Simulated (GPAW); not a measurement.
**Core-hole calculation of the Se K edge in TiSe2 (P-3m1)**

What does one-electron theory with a core hole give for the Se K edge of TiSe2 (P-3m1)?

Main program and level: GPAW 26.7.0; X-ray absorption from dipole matrix elements to empty bands, plane-wave PAW LDA.

### Step 1. Set-up

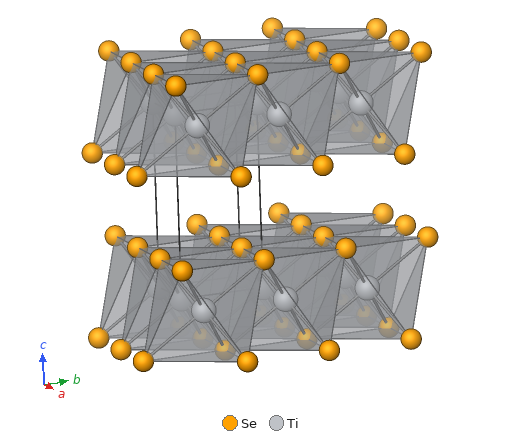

The cell as given, slightly off an axis (selenium orange, titanium light grey). 2×2×1 cells are drawn. Some periodic images of atoms are drawn too.

Structure file:

```cif
data_structure
_symmetry_space_group_name_H-M 'P-3m1'
_symmetry_Int_Tables_number 164
_cell_length_a 3.5360
_cell_length_b 3.5360
_cell_length_c 6.0040
_cell_angle_alpha 90.000
_cell_angle_beta 90.000
_cell_angle_gamma 120.000
_cell_volume 65.01
loop_
_atom_site_label
_atom_site_type_symbol
_atom_site_symmetry_multiplicity
_atom_site_Wyckoff_symbol
_atom_site_fract_x
_atom_site_fract_y
_atom_site_fract_z
_atom_site_occupancy
Se1 Se 2 d 0.66667 0.33333 0.74480 1
Ti1 Ti 1 a 0.00000 0.00000 0.00000 1
```

### Step 2. Ground state of the crystal

A plain self-consistent run shows whether there is a gap, which decides the set-up of the core-hole run.

scf.py reads:

```python
import numpy as np
from ase import Atoms
from ase.parallel import parprint, paropen
from gpaw import GPAW, PW, FermiDirac, Mixer, MixerDif, setup_paths
from gpaw.test import gen
setup_paths.insert(0, '.')
gen('Se', name='nch1s', xcname='LDA', corehole=(1, 0, 0), write_xml=True)
from gpaw.mpi import world
world.barrier()

atoms = Atoms('Se2Ti',
    cell=[[3.536, 0, 0],
     [-1.768, 3.06226583, 0],
     [0, 0, 6.004]],
    scaled_positions=[[0.66666667, 0.33333333, 0.7448],
     [0.33333333, 0.66666667, 0.2552],
     [0, 0, 0]],
    pbc=True)
atoms.calc = calc = GPAW(legacy_gpaw=True, mode=PW(430, force_complex_dtype=True), xc='LDA', setups={0: 'nch1s'},
    kpts={'size': (8, 8, 4), 'gamma': True}, occupations=FermiDirac(0.05),
    charge=0, mixer=Mixer(0.1, 5, 50), maxiter=150,
    convergence={'density': 0.0001, 'eigenstates': 1e-6}, txt='scf.txt')
energy = atoms.get_potential_energy() + calc.get_reference_energy()
ef = calc.get_fermi_level()
out = dict(energy=energy, fermi=ef, forces=atoms.get_forces().tolist())
parprint(f'all-electron energy {energy:.4f} eV, Fermi level {ef:.4f} eV')
ev = np.array([[calc.get_eigenvalues(k, s) for k in range(len(calc.get_ibz_k_points()))] for s in range(calc.get_number_of_spins())])
out['homo'], out['lumo'], out['counts'] = ev[ev < ef].max(), ev[ev > ef].min(), sorted(set((ev < ef).sum((0, 2)).tolist()))
out['filled'] = (ev[:, 0] < ef).sum(1).tolist()
import json
with paropen('out.json', 'w') as f:
    json.dump(out, f)
```

Started as:

```
$ OMP_NUM_THREADS=1 mpirun -n 4 gpaw python scf.py
```

Numbers of over 12 decimals in the logs are rounded to 6 here.

The log of the run:

```text
Input parameters:
  convergence: {density: 0.0001,
                eigenstates: 1e-06}
  kpts: {gamma: True,
         size: (8, 8, 4)}
  maxiter: 150
  mixer: {backend: pulay,
          beta: 0.1,
          method: separate,
          nmaxold: 5,
          weight: 50}
  mode: {ecut: 430.0,
         force_complex_dtype: True,
         name: pw}
  occupations: {fixmagmom: False,
                name: fermi-dirac,
                width: 0.05}
  setups: {0: nch1s}

Initialize ...

[... PAW data sets ...]

Reference energy: -155208.296334  # eV

Spin-paired calculation

[... convergence settings ...]
Symmetries present (total): 4
  [... symmetry matrices ...]

256 k-points: 8 x 8 x 4 Monkhorst-Pack grid + [1/16,1/16,1/8]
50 k-points in the irreducible part of the Brillouin zone
       k-points in crystal coordinates                weights
   0:     0.00000000    0.00000000    0.00000000          1/256
   1:     0.00000000    0.00000000    0.25000000          2/256
   2:     0.00000000    0.00000000    0.50000000          1/256
   3:     0.12500000    0.00000000   -0.25000000          6/256
   4:     0.12500000    0.00000000    0.00000000          6/256
   5:     0.12500000    0.00000000    0.25000000          6/256
   6:     0.12500000    0.00000000    0.50000000          6/256
   7:     0.12500000    0.12500000    0.00000000          6/256
   8:     0.12500000    0.12500000    0.25000000          8/256
   9:     0.12500000    0.12500000    0.50000000          6/256
          ...
  49:     0.50000000    0.50000000    0.50000000          3/256

Wave functions: Plane wave expansion
  Cutoff energy: 430.000 eV
  Number of coefficients (min, max): 1287, 1335
  Pulay-stress correction: 0.000000 eV/Ang^3 (de/decut=0.000000)
  Using FFTW library
  Wavefunction extrapolation:
    Improved wavefunction reuse through dual PAW basis

Occupation numbers: Fermi-Dirac:
  width: 0.0500  # eV

Eigensolver
   Davidson(niter=2)

Densities:
  Coarse grid: 18*18*30 grid
  Fine grid: 36*36*60 grid
  Total Charge: 0.000000

Density mixing:
  Method: separate
  Backend: pulay
  Linear mixing parameter: 0.1
  old densities: 5
  Width of damping distribution: 1.1
  Damping of long wavelength oscillations: 50

[... Hamiltonian set-up ...]
Number of atoms: 3
Number of atomic orbitals: 21
Number of bands in calculation: 19
Number of valence electrons: 24
Bands to converge: occupied

... initialized

Initializing position-dependent things.

Density initialized from atomic densities
Creating initial wave functions:
  19 bands from LCAO basis set

            Se

         Se

       Ti

Atomic positions and initial magnetic moments

Positions:
   0 Se     1.768000    1.020755    4.471779    ( 0.0000,  0.0000,  0.0000)
   1 Se    -0.000000    2.041511    1.532221    ( 0.0000,  0.0000,  0.0000)
   2 Ti     0.000000    0.000000    0.000000    ( 0.0000,  0.0000,  0.0000)

Unit cell:
           periodic     x           y           z      points  spacing
  1. axis:    yes    3.536000    0.000000    0.000000    18     0.1701
  2. axis:    yes   -1.768000    3.062266    0.000000    18     0.1701
  3. axis:    yes    0.000000    0.000000    6.004000    30     0.2001

  Lengths:   3.536000   3.536000   6.004000
  Angles:   90.000000  90.000000 120.000000

Effective grid spacing dv^(1/3) = 0.1884

iter:   1   -19.536381
iter:   2   -19.340544   -2.03  -1.23
iter:   3   -19.223908   -2.47  -1.31
iter:   4   -19.151582   -2.13  -1.41
iter:   5   -19.183486   -2.38  -1.69
iter:   6   -19.152581   -2.65  -1.98
iter:   7   -19.152558   -3.74  -2.80
iter:   8   -19.152467c  -4.29  -2.85
iter:   9   -19.152344c  -5.00  -3.13
iter:  10   -19.152305c  -5.37  -3.48
iter:  11   -19.152321c  -5.36  -3.76
iter:  12   -19.152284c  -5.55  -3.44
iter:  13   -19.152300c  -6.88c -4.07c

Converged after 13 iterations.

Dipole moment: (0.000000, -0.000000, -0.000000) |e|*Ang

Energy contributions relative to reference atoms: (reference = -155208.296334)

Kinetic:        +20.992578
Potential:      -22.398953
External:        +0.000000
XC:             -17.673869
Entropy (-ST):   -0.007778
Local:           -0.068166
SIC:             +0.000000
--------------------------
Free energy:    -19.156189
Extrapolated:   -19.152300

Showing only first 2 kpts
 Kpt  Band  Eigenvalues  Occupancy
  0    10      6.45876    0.00039
  0    11      6.48781    0.00022
  0    12      6.50379    0.00016
  0    13      6.54011    0.00008

  1    10      6.38756    0.00164
  1    11      6.41898    0.00087
  1    12      6.45874    0.00039
  1    13      6.48307    0.00024

Fermi level: 6.03225

No gap
No difference between direct/indirect transitions

Forces in eV/Ang:
  0 Se    0.00000    0.02131    0.23537
  1 Se    0.00000   -0.02131   -0.23537
  2 Ti   -0.00000    0.00000   -0.00000
Scalar-relativistic atomic LDA calculation for Se (Selenium, Z=34)
Core hole in 1s state (1s occupation: 2.0)
600 radial gridpoints.
|------------------------------------------------|
|------------------------------------------------|
[... the atom generator's iteration count ...]

Energy contributions:
-------------------------
Kinetic:    +2473.673807
XC:           -84.568572
Potential:  -4815.191637
-------------------------
Total:      -2426.086403

state      eigenvalue         ekin         rmax
-----------------------------------------------
1s^2.0 :  -458.454063   585.610500        0.029
2s^2.0 :   -58.944272   113.958427        0.165
2p^6.0 :   -51.926385   111.024402        0.132
3s^2.0 :    -7.811225    26.858720        0.503
3p^6.0 :    -5.612216    24.321149        0.500
3d^10.0:    -1.962010    19.216000        0.451
4s^2.0 :    -0.642093     3.714776        1.502
4p^4.0 :    -0.244602     2.288913        1.798
-----------------------------------------------
(units: Bohr and Hartree)

Generating PAW setup
Kinetic energy of the core from tauc = 2487.595922257786
Cutoffs:
rc(s)=1.600
rc(p)=1.900
rc(d)=1.600
rc(vbar)=1.440
rc(comp)=1.600
rc(nct)=1.900

Kinetic energy of the core states: 2457.088603
Charge: 0.0
Core electrons: 28.0
Valence electrons: 6.0
Pseudo-core charge: 1.089569
Shape function alpha=3.906
Pseudo-electron charge 7.390631
state    eigenvalue         norm
--------------------------------
4s(2) :    -0.642093     1.095786
*s    :     0.357907
4p(4) :    -0.244602     1.027373
*p    :     0.755398
*d    :     0.000000
--------------------------------

Diagonalizing with gridspacing h=0.050

state   all-electron     PAW
-------------------------------
4s:      -0.642093    -0.642657
4p:      -0.244602    -0.244988
*d:                    0.040490
*f:                    0.073581
-------------------------------
all-electron energy -155227.4486 eV, Fermi level 6.0322 eV
```

Elapsed: 6.9 s, on 4 MPI ranks of AMD EPYC 9R14 (Zen 4), shared host; peak memory 0.18 GiB.

The mesh shows no gap, so the system is treated as a metal and the core electron is put at the Fermi level (neutral cell).

### Step 3. Spectrum without a core hole, Se atom 1

This cheap baseline ignores the attraction of the hole: it shows the absorber's empty states as they are in the ground state. The data set with a hole of occupation 0 only carries the core orbital.

The absorber has 3 Ti at 2.55 Å (pyramidal, site symmetry 3m).

xas.py reads:

```python
import numpy as np
from ase import Atoms
from ase.parallel import parprint, paropen
from gpaw import GPAW, PW, FermiDirac, Mixer, MixerDif, setup_paths
from gpaw.test import gen
setup_paths.insert(0, '.')
gen('Se', name='nch1s', xcname='LDA', corehole=(1, 0, 0), write_xml=True)
from gpaw.mpi import world
world.barrier()

atoms = Atoms('Se2Ti',
    cell=[[3.536, 0, 0],
     [-1.768, 3.06226583, 0],
     [0, 0, 6.004]],
    scaled_positions=[[0.66666667, 0.33333333, 0.7448],
     [0.33333333, 0.66666667, 0.2552],
     [0, 0, 0]],
    pbc=True)
atoms.calc = calc = GPAW(legacy_gpaw=True, mode=PW(430, force_complex_dtype=True), xc='LDA', setups={0: 'nch1s'},
    kpts={'size': (11, 11, 6), 'gamma': True}, occupations=FermiDirac(0.1),
    charge=0, mixer=Mixer(0.1, 5, 50), maxiter=150,
    convergence={'density': 0.0001, 'eigenstates': 1e-6}, txt='scf.txt')
energy = atoms.get_potential_energy() + calc.get_reference_energy()
ef = calc.get_fermi_level()
out = dict(energy=energy, fermi=ef, forces=atoms.get_forces().tolist())
parprint(f'all-electron energy {energy:.4f} eV, Fermi level {ef:.4f} eV')
ev = np.array([[calc.get_eigenvalues(k, s) for k in range(len(calc.get_ibz_k_points()))] for s in range(calc.get_number_of_spins())])
out['homo'], out['lumo'], out['counts'] = ev[ev < ef].max(), ev[ev > ef].min(), sorted(set((ev < ef).sum((0, 2)).tolist()))
out['filled'] = (ev[:, 0] < ef).sum(1).tolist()

from ase.units import Ha
from gpaw.xas import dipole_matrix_elements
nb = int(calc.get_number_of_electrons() / 2) + 47
top, nb = nb, nb + 8 + nb // 12
nscf = calc.fixed_density(kpts={'size': (8, 8, 5), 'gamma': True}, nbands=nb,
    convergence={'bands': top, 'eigenstates': 5e-3}, maxiter=60, txt='nscf.txt')
cell = atoms.cell.array
ops = [cell.T @ U.T @ np.linalg.inv(cell.T) for U in nscf.wfs.kd.symmetry.op_scc]
E = np.arange(-25, 34, 0.1)
fwhm = np.interp(E, [4, 25], [2.33, 3.5])
Y, X, zero, highest = 0, 0, 1e9, 1e9
for spin in range(nscf.get_number_of_spins()):
    wfs = nscf.wfs
    mine = wfs.bd.get_slice()  # this rank's bands
    A = dipole_matrix_elements(wfs.setups[0])
    eps = np.zeros((wfs.kd.nibzkpts, nb))
    d = np.zeros((3, A.shape[1], wfs.kd.nibzkpts, nb), complex)
    for kpt in wfs.kpt_u:
        if kpt.s == spin and 0 in kpt.P_ani:
            eps[kpt.k, mine] = kpt.eps_n * Ha
            d[:, :, kpt.k, mine] = (kpt.weight * wfs.nspins / 2) ** 0.5 * np.inner(A, kpt.P_ani[0])
    world.sum(eps)
    world.sum(d)
    T = np.einsum('amkn,bmkn->abkn', d, d.conj()).real
    T = sum(np.einsum('ai,ijkn,bj->abkn', R, T, R) for R in ops) / len(ops)
    empty = eps > ef
    zero, highest = min(zero, eps[empty].min()), min(highest, eps[:, top - 1].min())
    lines = [(eps, T, empty)] if spin == 0 else lines + [(eps, T, empty)]
for eps, T, empty in lines:
    f = np.einsum('aakn->akn', T).reshape(3, -1)
    x = eps.ravel() - zero
    w = np.interp(x, E, fwhm) / 2.35482
    g = np.exp(-0.5 * ((E[:, None] - x) / w) ** 2) / (w * (2 * np.pi) ** 0.5)
    Y = Y + (f * empty.ravel()) @ g.T
    X = X + (f * ~empty.ravel()) @ g.T
out.update(E=E.round(2).tolist(), xas=Y.tolist(), xes=X.tolist(), zero=zero, valid=highest - zero, nk=len(eps), nb=nb)
for i in range(0, len(E), 10):
    parprint(f'{E[i]:7.2f}', *(f'{v:10.3e}' for v in Y[:, i]))
import json
with paropen('out.json', 'w') as f:
    json.dump(out, f)
```

Started as:

```
$ OMP_NUM_THREADS=1 mpirun -n 4 gpaw python xas.py
```

The log of the run:

```text
Input parameters:
  convergence: {density: 0.0001,
                eigenstates: 1e-06}
  kpts: {gamma: True,
         size: (11, 11, 6)}
  maxiter: 150
  mixer: {backend: pulay,
          beta: 0.1,
          method: separate,
          nmaxold: 5,
          weight: 50}
  mode: {ecut: 430.0,
         force_complex_dtype: True,
         name: pw}
  occupations: {fixmagmom: False,
                name: fermi-dirac,
[...]
*p    :     0.755398
*d    :     0.000000
--------------------------------

Diagonalizing with gridspacing h=0.050

state   all-electron     PAW
-------------------------------
4s:      -0.642093    -0.642657
4p:      -0.244602    -0.244988
*d:                    0.040490
*f:                    0.073581
-------------------------------
all-electron energy -155227.4536 eV, Fermi level 5.9821 eV
[...]
32.00  1.022e-07  9.541e-08  1.093e-07
  33.00  1.037e-07  1.009e-07  1.127e-07
[key lines of the parts left out:]
Converged after 14 iterations.
Dipole moment: (0.000000, -0.000000, -0.000000) |e|*Ang
Free energy:    -19.172137
Fermi level: 5.98215
```

It took 20 s on 4 MPI ranks; peak memory 0.26 GiB; 80 s of CPU time.

The Se K spectrum, Se atom 1, no core hole (energy from the lowest empty level; intensity scaled to a mean of 1 over the first 20 eV; polarised curves are means over the symmetry-equivalent atoms):

| E (eV) | isotropic | ε ⊥ c | ε ∥ c |
| --- | --- | --- | --- |
| -2.0 | 0.02 | 0.02 | 0.03 |
| -0.5 | 0.36 | 0.33 | 0.42 |
| 1.0 | 1.09 | 1.16 | 0.96 |
| 2.5 | 1.44 | 1.56 | 1.20 |
| 4.0 | 0.99 | 0.98 | 1.00 |
| 5.5 | 0.34 | 0.28 | 0.44 |
| 7.0 | 0.69 | 0.62 | 0.84 |
| 8.5 | 1.10 | 1.06 | 1.19 |
| 10.0 | 1.34 | 1.35 | 1.30 |
| 11.5 | 1.37 | 1.39 | 1.31 |
| 13.0 | 1.18 | 1.24 | 1.08 |
| 14.5 | 1.02 | 1.07 | 0.92 |
| 16.0 | 0.89 | 0.87 | 0.93 |
| 17.5 | 0.83 | 0.80 | 0.89 |
| 19.0 | 0.81 | 0.81 | 0.80 |
| 20.5 | 0.81 | 0.81 | 0.80 |
| 22.0 | 0.88 | 0.89 | 0.85 |
| 23.5 | 0.85 | 0.86 | 0.84 |
| 25.0 | 0.82 | 0.82 | 0.83 |
| 26.5 | 0.90 | 0.91 | 0.88 |
| 28.0 | 0.91 | 0.91 | 0.90 |
| 29.5 | 0.89 | 0.85 | 0.96 |
| 31.0 | 0.96 | 0.91 | 1.04 |

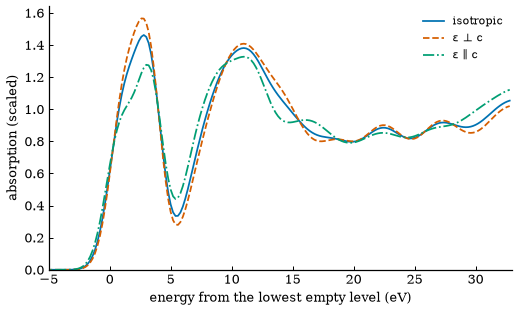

The Se K edge, Se atom 1, no core hole: main maxima at 2.8, 11.0 and 27.4 eV.

Main maxima below 30 eV (height): 2.8 eV (1.46), 11.0 eV (1.38), 22.4 eV (0.89) and 27.4 eV (0.92). A K edge sees empty p states; the first features are Se p mixed into the empty d states of the Ti neighbours, and the broad ones above probably into the cations' higher empty bands.

The same matrix elements for filled bands give the Se K emission of Se atom 1 (ground-state approximation; energy from the lowest empty level, largest value 1):

| E (eV) | emission |
| --- | --- |
| -24.0 | 0.00 |
| -22.5 | 0.00 |
| -21.0 | 0.00 |
| -19.5 | 0.00 |
| -18.0 | 0.00 |
| -16.5 | 0.00 |
| -15.0 | 0.00 |
| -13.5 | 0.00 |
| -12.0 | 0.00 |
| -10.5 | 0.00 |
| -9.0 | 0.00 |
| -7.5 | 0.00 |
| -6.0 | 0.12 |
| -4.5 | 0.52 |
| -3.0 | 0.92 |
| -1.5 | 0.86 |
| 0.0 | 0.27 |
| 1.5 | 0.02 |
| 3.0 | 0.00 |

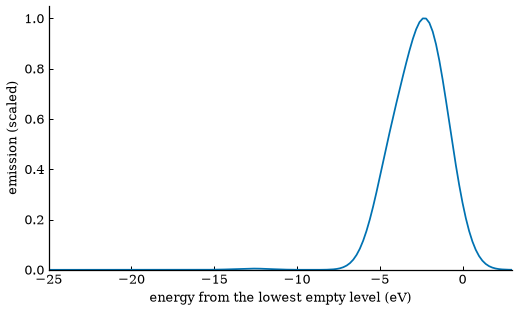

X-ray emission from the filled bands.

Emission maxima: -2.4 eV (1.00).

### Step 4. Supercell without a hole, the energy reference

The photon energy needs a difference of total energies, so the cell and mesh of the coming hole run are first run without a hole.

scf.py, as its differences from that of step 2:

```diff
@@ -10,12 +10,18 @@
 
-atoms = Atoms('Se2Ti',
-    cell=[[3.536, 0, 0],
-     [-1.768, 3.06226583, 0],
-     [0, 0, 6.004]],
-    scaled_positions=[[0.66666667, 0.33333333, 0.7448],
-     [0.33333333, 0.66666667, 0.2552],
-     [0, 0, 0]],
+atoms = Atoms('Se6Ti3',
+    cell=[[0, 0, -6.004],
+     [5.304, -3.06226583, 0],
+     [-5.304, -3.06226583, 0]],
+    scaled_positions=[[0.2552, 0, 0.66666667],
+     [0.2552, 0.66666667, 0],
+     [0.2552, 0.33333333, 0.33333333],
+     [0.7448, 0.66666667, 0.66666667],
+     [0.7448, 0.33333333, 0],
+     [0.7448, 0, 0.33333333],
+     [0, 0, 0],
+     [0, 0.66666667, 0.33333333],
+     [0, 0.33333333, 0.66666667]],
     pbc=True)
 atoms.calc = calc = GPAW(legacy_gpaw=True, mode=PW(430, force_complex_dtype=True), xc='LDA', setups={0: 'nch1s'},
-    kpts={'size': (8, 8, 4), 'gamma': True}, occupations=FermiDirac(0.05),
+    kpts={'size': (4, 5, 5), 'gamma': True}, occupations=FermiDirac(0.1),
     charge=0, mixer=Mixer(0.1, 5, 50), maxiter=150,
```

Started as:

```
$ OMP_NUM_THREADS=1 mpirun -n 4 gpaw python scf.py
```

The log of the run:

```text
Input parameters:
  convergence: {density: 0.0001,
                eigenstates: 1e-06}
  kpts: {gamma: True,
         size: (4, 5, 5)}
  maxiter: 150
  mixer: {backend: pulay,
          beta: 0.1,
          method: separate,
          nmaxold: 5,
          weight: 50}
  mode: {ecut: 430.0,
         force_complex_dtype: True,
         name: pw}
  occupations: {fixmagmom: False,
                name: fermi-dirac,
[...]
4s(2) :    -0.642093     1.095786
*s    :     0.357907
4p(4) :    -0.244602     1.027373
*p    :     0.755398
*d    :     0.000000
--------------------------------

Diagonalizing with gridspacing h=0.050

state   all-electron     PAW
-------------------------------
4s:      -0.642093    -0.642657
4p:      -0.244602    -0.244988
*d:                    0.040490
*f:                    0.073581
-------------------------------
all-electron energy -465682.3212 eV, Fermi level 6.0016 eV
[key lines of the parts left out:]
Converged after 20 iterations.
Dipole moment: (-0.000000, -0.000000, 0.000000) |e|*Ang
Free energy:    -57.473481
Fermi level: 6.00160
```

Wall time 41 s (4 MPI ranks); peak memory 0.28 GiB; 2.7 min of CPU time.

Reference energy: -465682.321 eV with the cores included.

(Part 1 of 3 ends here.)

[Banner, clock and machine lines of the logs are left out without a mark of their own.]

[Logs are printed without paths, hosts, clocks, repeated set-up lines and the standing remarks that a program may print on its own settings, such as how far it seeks lower states.]

[Hosts, paths, dates, database ids (printed as entryN), source tags and the programs' standing remarks are cut or masked in the printed files.]

[Lists of maxima count a maximum above −3 eV only where it reaches 4 % of the highest in the window and stands out from its surroundings by 2 % of it (1.5 % where it reaches 55 %); shoulders and weaker maxima are passed over, and of the rest the first, up to two pre-edge ones and the few strongest are named.]
